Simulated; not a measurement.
The system is GaSb (F-43m), space group F-43m.

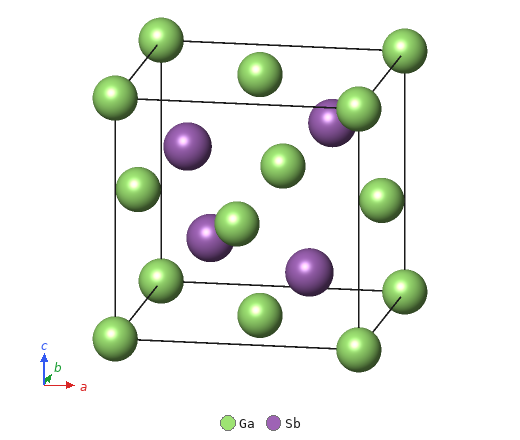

The structure (gallium green, antimony purple). Some periodic images of atoms are drawn too.

Symmetry: F-43m, No. 216, cubic system. The conventional cell has a = 6.129 Å, b = 6.129 Å, c = 6.129 Å, α = 90.00°, β = 90.00°, γ = 90.00°. Nearest to Ga lie 4 Sb at 2.65 Å. Nearest to Sb lie 4 Ga at 2.65 Å. Farther neighbours are not listed.

```xyz
2
Lattice="0.0000 3.0646 3.0646 3.0646 0.0000 3.0646 3.0646 3.0646 0.0000" Properties=species:S:1:pos:R:3 pbc="T T T"
Ga    0.0000    0.0000    0.0000
Sb    1.5323    1.5323    1.5323
```

Computed with an electronic-structure code: DFT PBE+D3(BJ), scalar-relativistic, plane waves, PAW. Run with cutoff 420 eV, 12×12×12 k-mesh, Methfessel-Paxton occupations, smearing width 0.2 eV. Where the functional closes the gap at Γ, the partly filled states at that one point of a Γ-centred mesh soften the zone-centre modes by up to a few per cent. With no gap, or one that is small against the smearing, the frequencies hang on the k mesh and the smearing, most of all near Kohn anomalies. A semilocal functional can close a gap that the real compound would have, so the metallic treatment may be an artefact of the level. Spin-orbit coupling is left out, which can matter for the heavy elements here. In the phonons the program treats the change of the C6 weights of the dispersion term with coordination only in part.

Patterns of degenerate modes are one choice out of their space.

The database entry behind the starting cell differs from later determinations by our own check (about 0.4 % long), so it need not match the best structure at ambient conditions.

Question: What does the calculation give for the vibrational modes at Γ?

2 atoms give 6 modes, of which three are translations at zero and 3 are optical. In the optical mode the centre of mass rests, so Ga takes the share M(Sb)/(M(Ga) + M(Sb)) = 64 % of the kinetic energy. The highest mode in this list at Γ, 219.1 cm⁻¹, has its largest share on Ga (64 % of the kinetic energy).

The modes at Γ (shares of kinetic energy by element, %):

| mode | frequency (cm⁻¹) | symmetry | Ga % | Sb % |
| --- | --- | --- | --- | --- |
| 1 | 0.0 | acoustic | 36 | 64 |
| 2 | 0.0 | acoustic | 36 | 64 |
| 3 | 0.0 | acoustic | 36 | 64 |
| 4 | 219.1 | T2 | 64 | 36 |
| 5 | 219.1 | T2 | 64 | 36 |
| 6 | 219.1 | T2 | 64 | 36 |

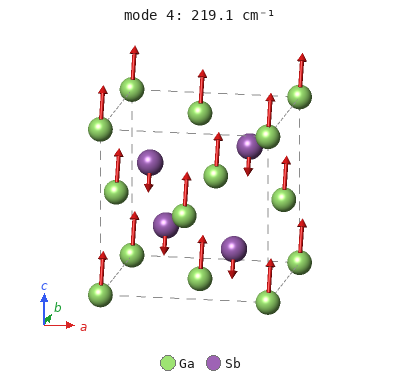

Displacement patterns of mode 4 at Γ; arrows are exaggerated.

Measured cost: 17 s on 4 threads of Arm Neoverse V1, shared host (DFPT phonons, PBE+D3(BJ), GaSb, 2 atoms, k-mesh 12×12×12, cutoff 420 eV).

[Logs are printed without paths, hosts, clocks, repeated set-up lines and the standing remarks that a program may print on its own settings, such as how far it seeks lower states.]

[Hosts, paths, dates, database ids (printed as entryN), source tags and the programs' standing remarks are cut or masked in the printed files.]
